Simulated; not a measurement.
# Charge state −1 of Na_Mg in MgO (Fm-3m)

One charge state (−1) of a substitutional impurity in MgO (Fm-3m), run in a cell of 54 host atoms with 1 Mg taken out and 1 Na put in.

Calculated with an electronic-structure code; plane-wave PAW DFT, r2SCAN; relaxation and single points of a defect supercell at fixed charge in a uniform background.

## 1. The structure

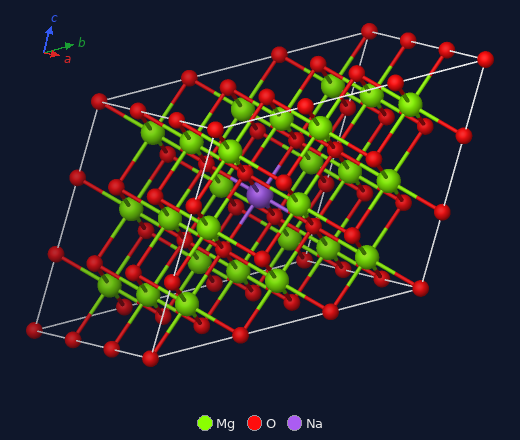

The starting structure, seen slightly off an axis (magnesium green, oxygen red, sodium purple). Bonds to atoms that aren't drawn are left out. Some periodic images of atoms are drawn too.

The cell holds 54 atoms: 26 Mg, 27 O and 1 Na. Its edges and angles: a = 8.925 Å, b = 8.925 Å, c = 8.925 Å, α = 60.0°, β = 60.0°, γ = 60.0°. It derives from MgO (space group Fm-3m). Nearest the centre at fractional (0.667, 0.667, 0.333): Na51 at 0.00 Å, O28 at 2.10 Å, O44 at 2.10 Å, O32 at 2.10 Å, O34 at 2.10 Å, O46 at 2.10 Å, O50 at 2.10 Å, Mg9 at 2.98 Å. The cell carries charge −1.

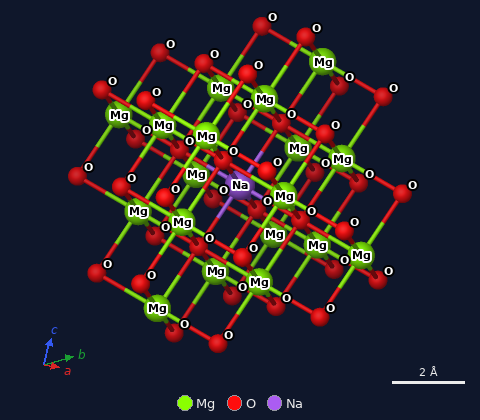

The atoms within 5 Å of the centre.

Known beforehand: the electronic dielectric constant, 3.24, and the static one, 10.37, from a response run on this crystal (DFPT, PBEsol) at that run's own cell.

The cell's shortest repeat is 8.9 Å.

## 2. Relaxing the atoms, r2SCAN

Random displacements of about 0.05 Å break the site symmetry at the start, so that the relaxation can reach a distorted minimum if there is one. Forces are taken at one point at (¼, ¼, ¼). The cell holds 1 electron more than the neutral one, with a uniform background that keeps it neutral on the whole.

The input, qm1.relax/input.yaml:

```yaml
crystal:
  lattice:
    - [0.0, 6.31124291, 6.31124291]
    - [6.31124291, 0.0, 6.31124291]
    - [6.31124291, 6.31124291, 0.0]
  atoms:
    - { symbol: Mg, position: [0.0, 0.0, 0.0] }
    - { symbol: O, position: [0.16666667, 0.16666667, 0.16666667] }
    - { symbol: Mg, position: [0.0, 0.0, 0.33333333] }
    - { symbol: O, position: [0.16666667, 0.16666667, 0.5] }
    - { symbol: Mg, position: [0.0, 0.0, 0.66666667] }
    - { symbol: O, position: [0.16666667, 0.16666667, 0.83333333] }
    - { symbol: Mg, position: [0.0, 0.33333333, 0.0] }
    - { symbol: O, position: [0.16666667, 0.5, 0.16666667] }
    - { symbol: Mg, position: [0.0, 0.33333333, 0.33333333] }
    - { symbol: O, position: [0.16666667, 0.5, 0.5] }
    - { symbol: Mg, position: [0.0, 0.33333333, 0.66666667] }
    - { symbol: O, position: [0.16666667, 0.5, 0.83333333] }
    - { symbol: Mg, position: [0.0, 0.66666667, 0.0] }
    - { symbol: O, position: [0.16666667, 0.83333333, 0.16666667] }
    - { symbol: Mg, position: [0.0, 0.66666667, 0.33333333] }
    - { symbol: O, position: [0.16666667, 0.83333333, 0.5] }
    - { symbol: Mg, position: [0.0, 0.66666667, 0.66666667] }
    - { symbol: O, position: [0.16666667, 0.83333333, 0.83333333] }
    - { symbol: Mg, position: [0.33333333, 0.0, 0.0] }
    - { symbol: O, position: [0.5, 0.16666667, 0.16666667] }
    - { symbol: Mg, position: [0.33333333, 0.0, 0.33333333] }
    - { symbol: O, position: [0.5, 0.16666667, 0.5] }
    - { symbol: Mg, position: [0.33333333, 0.0, 0.66666667] }
    - { symbol: O, position: [0.5, 0.16666667, 0.83333333] }
    - { symbol: Mg, position: [0.33333333, 0.33333333, 0.0] }
    - { symbol: O, position: [0.5, 0.5, 0.16666667] }
    - { symbol: Mg, position: [0.33333333, 0.33333333, 0.33333333] }
    - { symbol: O, position: [0.5, 0.5, 0.5] }
    - { symbol: Mg, position: [0.33333333, 0.33333333, 0.66666667] }
    - { symbol: O, position: [0.5, 0.5, 0.83333333] }
    - { symbol: Mg, position: [0.33333333, 0.66666667, 0.0] }
    - { symbol: O, position: [0.5, 0.83333333, 0.16666667] }
    - { symbol: Mg, position: [0.33333333, 0.66666667, 0.33333333] }
    - { symbol: O, position: [0.5, 0.83333333, 0.5] }
    - { symbol: Mg, position: [0.33333333, 0.66666667, 0.66666667] }
    - { symbol: O, position: [0.5, 0.83333333, 0.83333333] }
    - { symbol: Mg, position: [0.66666667, 0.0, 0.0] }
    - { symbol: O, position: [0.83333333, 0.16666667, 0.16666667] }
    - { symbol: Mg, position: [0.66666667, 0.0, 0.33333333] }
    - { symbol: O, position: [0.83333333, 0.16666667, 0.5] }
    - { symbol: Mg, position: [0.66666667, 0.0, 0.66666667] }
    - { symbol: O, position: [0.83333333, 0.16666667, 0.83333333] }
    - { symbol: Mg, position: [0.66666667, 0.33333333, 0.0] }
    - { symbol: O, position: [0.83333333, 0.5, 0.16666667] }
    - { symbol: Mg, position: [0.66666667, 0.33333333, 0.33333333] }
    - { symbol: O, position: [0.83333333, 0.5, 0.5] }
    - { symbol: Mg, position: [0.66666667, 0.33333333, 0.66666667] }
    - { symbol: O, position: [0.83333333, 0.5, 0.83333333] }
    - { symbol: Mg, position: [0.66666667, 0.66666667, 0.0] }
    - { symbol: O, position: [0.83333333, 0.83333333, 0.16666667] }
    - { symbol: Na, position: [0.66666667, 0.66666667, 0.33333333] }
    - { symbol: O, position: [0.83333333, 0.83333333, 0.5] }
    - { symbol: Mg, position: [0.66666667, 0.66666667, 0.66666667] }
    - { symbol: O, position: [0.83333333, 0.83333333, 0.83333333] }
  host:
    repeats: [3, 3, 3]
    atoms:
      - { symbol: Mg, position: [0.0, 0.0, 0.0] }
      - { symbol: O, position: [0.5, 0.5, 0.5] }
total_charge: -1
basis:
  ecutwfc: 500
  xc_grid: 2
hamiltonian:
  xc: r2scan
  pseudopotentials: { kind: paw, paw: { folder: soft_1 } }
kpoints:
  mp_grid: { grid: [1, 1, 1], shift: [0.25, 0.25, 0.25] }
scf:
  occupations: { method: fixed }
  max_iter: 100
output:
  forces: true
  charged_corrections:
    epsilon: 3.24
    static_epsilon: 10.37
    defect_position: [0.666667, 0.666667, 0.333333]
relax:
  f_tol: 0.02
  max_steps: 80
  random_displacement: { amplitude: 0.05, seed: 9254 }
checkpoint:
  write: "../qm1.relax.run"
  compress: false
  write_wavefunctions: true
  write_every: 100000
```

Run with:

```
$ dft run input.yaml --threads 4 --pin off --max-ram 7536MiB --backend cpu --events-out ev --progress --plain --runs-dir out
```

Numbers of over 12 decimals in the logs are rounded to 6 here.

The log of the run:

```text
[... repeated set-up lines and file paths are left out, and long positions are rounded to six places ...]
Engine: dft, x86_64-unknown-linux-gnu
Pseudopotentials: kind: paw
Pseudopotential: Mg, paw, valence charge 10, recommended cutoff 500 eV (meta_gga), soft_1/Mg.paw
Pseudopotential: O, paw, valence charge 6, recommended cutoff 500 eV (meta_gga), soft_1/O.paw
Pseudopotential: Na, paw, valence charge 9, recommended cutoff 500 eV (meta_gga), soft_1/Na.paw
Functional definition: r2SCAN
  parameter k0 = 0.174
  parameter k1 = 0.065
  parameter a1 = 4.9479
  exchange = r2scan_x(k0 = k0, k1 = k1, a1 = a1)
  correlation = r2scan_c
Crystal: 54 atoms, lattice volume = 502.776 Å³
Basis set: ecut = 500 eV, 12675 PW (Γ), exchange–correlation on 144×144×144 points (8 copies of the dense FFT grid, shifted against one another)
Bands: 270, of which v1, the nominal top of the filled ones, is band 216 counted from 1 (215 counted from 0)
Symmetry: 1 space group operations
k-points: 1
Non-local potential: Mg, projectors of the file, l = 0: 3, l = 1: 2, l = 2: 1
Non-local potential: O, projectors of the file, l = 0: 2, l = 1: 2, l = 2: 1
Non-local potential: Na, projectors of the file, l = 0: 3, l = 1: 2, l = 2: 1
PAW form: soft (Blöchl's): semilocal exchange-correlation on the pseudo side does not see the compensation charge
PAW frozen core: Mg, regenerated for the run's functional (the file was generated under x = pbe(κ = 0.804, μ = 0.219515), c = pbe(β = 0.066725))
PAW frozen core: O, regenerated for the run's functional (the file was generated under x = pbe(κ = 0.804, μ = 0.219515), c = pbe(β = 0.066725))
PAW frozen core: Na, regenerated for the run's functional (the file was generated under x = pbe(κ = 0.804, μ = 0.219515), c = pbe(β = 0.066725))
PAW one-centre angular grid: Mg, 302 points (default); XC on 224 Gauss nodes
PAW one-centre angular grid: O, 302 points (default); XC on 160 Gauss nodes
PAW one-centre angular grid: Na, 302 points (default); XC on 317 of its mesh's 2451 points in the sphere
Initial density: superposition of atomic densities (chi_scale 0.1, normalization cell, long waves kept (reshape's long-wave potential 0.05 eV rms))
Initial wavefunctions: pseudopotential atomic-orbital guess
Functional: x = r2scan, c = r2scan; τ floored in thin density (d = 2e-4 eV/Å³)
SCF iter   1: F=—  HF=-66991.152902 eV  |F-HF|=—  |Δ(HF+E_count)|=         —  Δρ=7.60e-2  dr2=1.66e1  dr2_τ=1.95e0  ethr=3.10e-3  ⟨swp⟩=5.0  Hψ=765  notcnv=0  defer=52
preconditioner: auto → Resta (q_TF=auto, 2.660 Å⁻¹)  ε∞=3.0  [insulator: Δε(μ)=5.388 eV  Ē_g=17.197 eV  n_scr=168 (ndim 8)  ℏωp=24.3 eV  f_vac=0.000  ε∞_Penn≈3.0]
SCF iter   2: F=—  HF=-66998.397372 eV  |F-HF|=—  |Δ(HF+E_count)|=    7.24e0  Δρ=3.88e-2  dr2=4.95e0  dr2_τ=2.63e-1  ethr=3.10e-3  ⟨swp⟩=2.0  Hψ=485  notcnv=0  defer=47
SCF iter   3: F=—  HF=-67001.705142 eV  |F-HF|=—  |Δ(HF+E_count)|=    3.31e0  Δρ=1.00e-2  dr2=2.98e-1  dr2_τ=4.30e-2  ethr=1.14e-3  ⟨swp⟩=3.0  Hψ=443  notcnv=0  defer=52
SCF iter   4: F=—  HF=-67001.864808 eV  |F-HF|=—  |Δ(HF+E_count)|=   1.60e-1  Δρ=3.80e-3  dr2=5.57e-2  dr2_τ=7.89e-3  ethr=6.90e-5  ⟨swp⟩=3.0  Hψ=380  notcnv=0  defer=52
SCF iter   5: F=—  HF=-67001.860750 eV  |F-HF|=—  |Δ(HF+E_count)|=   4.06e-3  Δρ=8.05e-4  dr2=1.79e-3  dr2_τ=1.81e-4  ethr=1.29e-5  ⟨swp⟩=2.0  Hψ=335  notcnv=0  defer=52
SCF iter   6: F=—  HF=-67001.863859 eV  |F-HF|=—  |Δ(HF+E_count)|=   3.11e-3  Δρ=3.13e-4  dr2=3.50e-4  dr2_τ=4.22e-5  ethr=4.15e-7  ⟨swp⟩=2.0  Hψ=417  notcnv=0  defer=52
SCF iter   7: F=-67001.863842 eV  HF=-67001.863836 eV  |F-HF|=6.32e-6  |Δ(HF+E_count)|=   2.38e-5  Δρ=5.39e-5  dr2=6.94e-6  dr2_τ=1.14e-6  ethr=2.31e-9  ⟨swp⟩=3.0  Hψ=929  notcnv=0
SCF 1 converged in 7 iterations: F = -67001.863842 eV  dr2 = 6.94e-6
  greatest PAW one-centre occupation: 1.002 electrons in one spin orbital (limit 2), on the Na atom at site 50 (counted from 0), in its partial waves of l = 0
relax step   1: F+E_penalty+E_count = -67001.86384197 eV  Δ(F+E_penalty+E_count) = +0.000e0 eV  max|allowed force component| = 2.308e0 eV/Å  Δτ_max = 0.0000 Å  (7 SCF iters, dr2 threshold 1.00e-5 eV, accepted)
[... the SCF cycles and remarks between the steps are left out from here to the last step ...]
relax step   2: F+E_penalty+E_count = -67003.03782904 eV  Δ(F+E_penalty+E_count) = -1.174e0 eV  max|allowed force component| = 8.734e-1 eV/Å  Δτ_max = 0.0859 Å  (6 SCF iters, dr2 threshold 1.00e-4 eV, accepted)
relax step   3: F+E_penalty+E_count = -67003.37406183 eV  Δ(F+E_penalty+E_count) = -3.362e-1 eV  max|allowed force component| = 2.748e-2 eV/Å  Δτ_max = 0.0522 Å  (6 SCF iters, dr2 threshold 4.77e-5 eV, accepted)
relax step   4: F+E_penalty+E_count = -67003.37406290 eV  Δ(F+E_penalty+E_count) = -1.078e-6 eV  max|allowed force component| = 2.739e-2 eV/Å  Δτ_max = 0.0000 Å  (3 SCF iters, accepted)
SCF iter   1: F=—  HF=-67003.373719 eV  |F-HF|=—  |Δ(HF+E_count)|=         —  Δρ=1.58e-4  dr2=8.75e-5  dr2_τ=9.78e-4  ethr=2.61e-7  ⟨swp⟩=4.0  Hψ=478  notcnv=0  defer=52
SCF iter   2: F=—  HF=-67003.374296 eV  |F-HF|=—  |Δ(HF+E_count)|=   5.76e-4  Δρ=8.79e-5  dr2=2.96e-5  dr2_τ=1.83e-6  ethr=2.03e-8  ⟨swp⟩=2.0  Hψ=399  notcnv=0  defer=52
SCF iter   3: F=—  HF=-67003.374298 eV  |F-HF|=—  |Δ(HF+E_count)|=   2.26e-6  Δρ=2.12e-5  dr2=1.18e-6  dr2_τ=3.03e-7  ethr=6.85e-9  ⟨swp⟩=2.0  Hψ=441  notcnv=0  defer=52
SCF iter   4: F=—  HF=-67003.374298 eV  |F-HF|=—  |Δ(HF+E_count)|=   2.57e-7  Δρ=9.68e-6  dr2=2.02e-7  dr2_τ=2.55e-8  ethr=2.74e-10  ⟨swp⟩=2.0  Hψ=415  notcnv=0  defer=52
SCF iter   5: F=-67003.374298 eV  HF=-67003.374299 eV  |F-HF|=1.87e-8  |Δ(HF+E_count)|=   1.23e-7  Δρ=3.71e-6  dr2=4.55e-8  dr2_τ=6.15e-9  ethr=2.31e-11  ⟨swp⟩=4.0  Hψ=817  notcnv=0
SCF 5 converged in 5 iterations: F = -67003.374298 eV  dr2 = 4.55e-8
relax step   5: F+E_penalty+E_count = -67003.37429849 eV  Δ(F+E_penalty+E_count) = -2.356e-4 eV  max|allowed force component| = 5.882e-4 eV/Å  Δτ_max = 0.0019 Å  (5 SCF iters, accepted)
NSCF: frozen V_eff on 1 k-points
the band table was solved once a step of the walk had ended and its energy, with any forces and stress, was formed, with the checks that follow a solve (1106 applications of the Hamiltonian). They found nothing against the state; [...]
iter 1 solved again at ethr=1.05e-11 eV; its pass at ethr=3.10e-3 eV (dr2=4.52e-8 eV) is discarded
SCF iter   1: F=—  HF=-67003.374299 eV  |F-HF|=—  |Δ(HF+E_count)|=         —  Δρ=3.70e-6  dr2=4.54e-8  dr2_τ=6.14e-9  ethr=1.05e-11  ⟨swp⟩=1.0  Hψ=751  notcnv=0
SCF iter   2: F=-67003.374299 eV  HF=-67003.374299 eV  |F-HF|=3.48e-9  |Δ(HF+E_count)|=   2.34e-9  Δρ=1.30e-6  dr2=5.24e-9  dr2_τ=1.13e-9  ethr=1.05e-11  ⟨swp⟩=3.0  Hψ=598  notcnv=0
SCF 6 converged in 2 iterations: F = -67003.374299 eV  dr2 = 5.24e-9
NSCF: frozen V_eff on 1 k-points
the band table was solved once a step of the walk had ended and its energy, with any forces and stress, was formed, with the checks that follow a solve (790 applications of the Hamiltonian). They found nothing against the state; [...]
SCF converged after 2 iterations
Free energy (F): -67003.374299 eV
Harris-Foulkes:  -67003.374299 eV  (|F-HF|=3.48e-9)
Internal energy: -67003.374299 eV  (E = F + TS)
E sigma→0 (E₀):  -67003.374299 eV
Fermi energy:    7.665096 eV
--- Per-component energies (eV) ---
  E_band       = -8312.916719
  E_kinetic    = 6664.464404
  E_local      = -45555.310021  (includes V_loc(G=0)·N_el)
  E_nonlocal   = 6749.043480
  E_hartree    = 15143.615202
  E_xc         = -2684.704403
  E_vxc        = -3868.583796  (∫ρ·V_xc dr)
  E_paw        = -12663.165472  (= ΣΔE_a)
  E_vpaw       = -2837.457223  (= ΣTr[D̂ρ^β])
  E_aug_tail   = 0.007674  (compensation charges beyond the density's cutoff)
  E_vtau       = 247.688597  (kinetic-family band-sum trace: ∫τ·v_τ [+ j·A + Jᵃ·Aᵃ] dr)
  E_ewald      = -34655.755073
  E_core_change = -1.570087  (= ΣΔE_core)
  E_smearing   = -0.000000  (= −TS)
  E_closure    = 0.000000  (closes the sum)
  E_deformation_potential = -18.310815  (in the stress; not in F)
  Σ components = -67003.374299   (vs F -67003.374299, Δ=0.00e0)
--- Forces (eV/Å), atoms counted from 1 ---
  atom   1  Mg     0.00000437     0.00039740    -0.00038692
  atom   2  O      0.00004504     0.00029355    -0.00039025
  [... 25 atoms left out ...]
  atom  28  O      0.00002869     0.00049103    -0.00033938
  [... 3 atoms left out ...]
  atom  32  O     -0.00008622     0.00041608    -0.00056774
  [... 1 atom left out ...]
  atom  34  O     -0.00033375     0.00039183    -0.00041327
  atom  35  Mg    -0.00031320     0.00053847     0.00016921
  [... 8 atoms left out ...]
  atom  44  O      0.00059453     0.00019850    -0.00037084
  [... 1 atom left out ...]
  atom  46  O      0.00017339     0.00073232    -0.00033219
  atom  47  Mg     0.00010368    -0.00012671     0.00006936
  [... 2 atoms left out ...]
  atom  50  O      0.00023982     0.00034941    -0.00054742
  atom  51  Na     0.00036074     0.00083644    -0.00083327
  [... 1 atom left out ...]
  atom  53  Mg    -0.00007874     0.00028258    -0.00009211
  [... 1 atom left out ...]
  max |Σ_I F_I| component: 2.51e-2 eV/Å
--- Charged-cell corrections in eV (Makov–Payne, q = -1.000 e, ε = 10.370) ---
  F (periodic)     = -67003.374299  (uncorrected; the corrections below are reported, never added to it)
  E_corr1          = +0.252188  (monopole, q²α_M/2εL)
  F Makov-Payne    = -67003.122111  (F + E_corr1; no measured alignment; for a localised charge, not one spread in a band: unchecked)
  no potential alignment in this run, which stands beside a crystal: run the host's input off dft write-host-input, and read the two finished runs by dft place-levels (neither reads a slab, a wire or a sheet, whose cell leaves a vacuum)
--- Band table (eV) ---
  k-point 0: bands = ["-67.4649", "-67.4648", "-67.4625", "-67.4625", [... 262 left out ...] "21.1840", "21.3434", "21.4270", "21.4562"]
--- Relaxed structure (5 steps of the walk, 5 accepted, 0 SCFs on fresh bases) ---
  F+E_penalty+E_count = -67003.37429849 eV   max|allowed force component| = 5.882e-4 eV/Å
  atoms:
    - { symbol: Mg, position: [0.000188, -0.000139, 0.000313] }
    - { symbol: O, position: [0.166633, 0.166305, 0.167474] }
    [... 25 atoms left out ...]
    - { symbol: O, position: [0.491731, 0.491407, 0.508692] }
    [... 3 atoms left out ...]
    - { symbol: O, position: [0.491739, 0.841160, 0.158943] }
    [... 1 atom left out ...]
    - { symbol: O, position: [0.491792, 0.841222, 0.508751] }
    - { symbol: Mg, position: [0.335777, 0.666310, 0.664711] }
    [... 8 atoms left out ...]
    - { symbol: O, position: [0.841489, 0.491406, 0.158938] }
    [... 1 atom left out ...]
    - { symbol: O, position: [0.841547, 0.491468, 0.508747] }
    - { symbol: Mg, position: [0.666641, 0.335448, 0.664711] }
    [... 2 atoms left out ...]
    - { symbol: O, position: [0.841545, 0.841218, 0.158998] }
    - { symbol: Na, position: [0.666641, 0.666305, 0.333853] }
    [... 1 atom left out ...]
    - { symbol: Mg, position: [0.666622, 0.666294, 0.664684] }
    [... 1 atom left out ...]
```

Wall time 41 s (4 threads of Intel Xeon Platinum 8375C at 2.90GHz (Ice Lake), shared host); peak memory 1.6 GiB.

The steps of the relaxation:

```tsv
step	energy less that of the first step (eV)	largest force component (eV/Å)
1	0.0000	2.3081
2	-1.1740	0.8734
3	-1.5102	0.0275
4	-1.5102	0.0274
5	-1.5105	0.0006
```

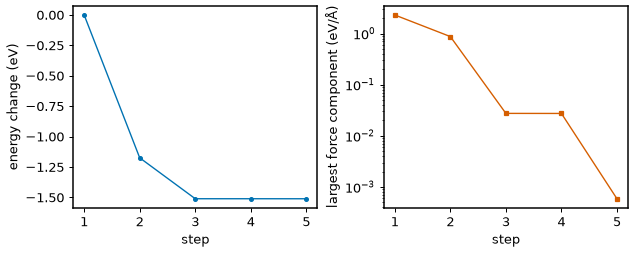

Energy and largest force along the relaxation.

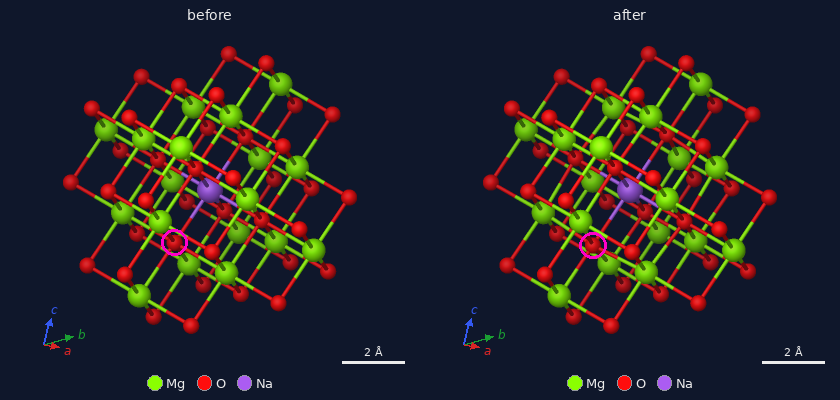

Before and after: the atoms that start within 5 Å of the centre. O44, which moves most, is ringed if it is among them.

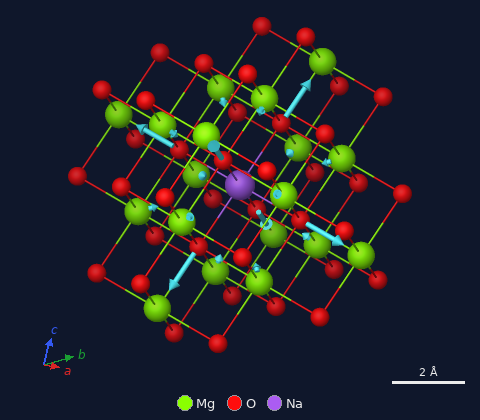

Displacements in the relaxation from the typed sites near the centre, exaggerated, the mean shift taken out; the longest in the cell stands for 0.10 Å.

The atoms that moved most (Å, from the sites as typed, ahead of the random displacement, the mean shift of all atoms taken out):

```tsv
atom	dx	dy	dz	length
O44	-0.104	0.000	0.000	0.104
O34	0.104	0.000	0.000	0.104
O28	0.000	0.000	-0.104	0.104
O50	0.000	0.000	0.104	0.104
O32	0.000	-0.104	0.000	0.104
O46	0.000	0.104	0.000	0.104
Mg39	-0.016	0.000	-0.016	0.022
Mg15	0.000	-0.016	-0.016	0.022
```

The largest force component ends at 0.0006 eV/Å, within the tolerance of 0.02 eV/Å. The energy fell by 1.51 eV, counted from the randomly displaced start.

Neighbours of Na51 at the end:

```tsv
atom	distance (Å)
O46	2.208
O28	2.208
O32	2.208
O44	2.208
O34	2.208
O50	2.208
Mg15	2.953
Mg53	2.953
Mg33	2.953
Mg39	2.953
Mg45	2.953
Mg49	2.953
Mg47	2.953
Mg9	2.953
Mg13	2.953
Mg35	2.953
```

[end of part 1 of 2]

[Logs are printed without paths, hosts, clocks, repeated set-up lines and the standing remarks that a program may print on its own settings, such as how far it seeks lower states.]

[Hosts, paths, dates, database ids (printed as entryN), source tags and the programs' standing remarks are cut or masked in the printed files.]

[A defect's name tells the site on which it was built; relaxed atoms can leave that site.]

[For some hosts the program warned that the k-mesh of the response run may be too coarse for force constants and the static dielectric constant; such warnings are not shown here.]
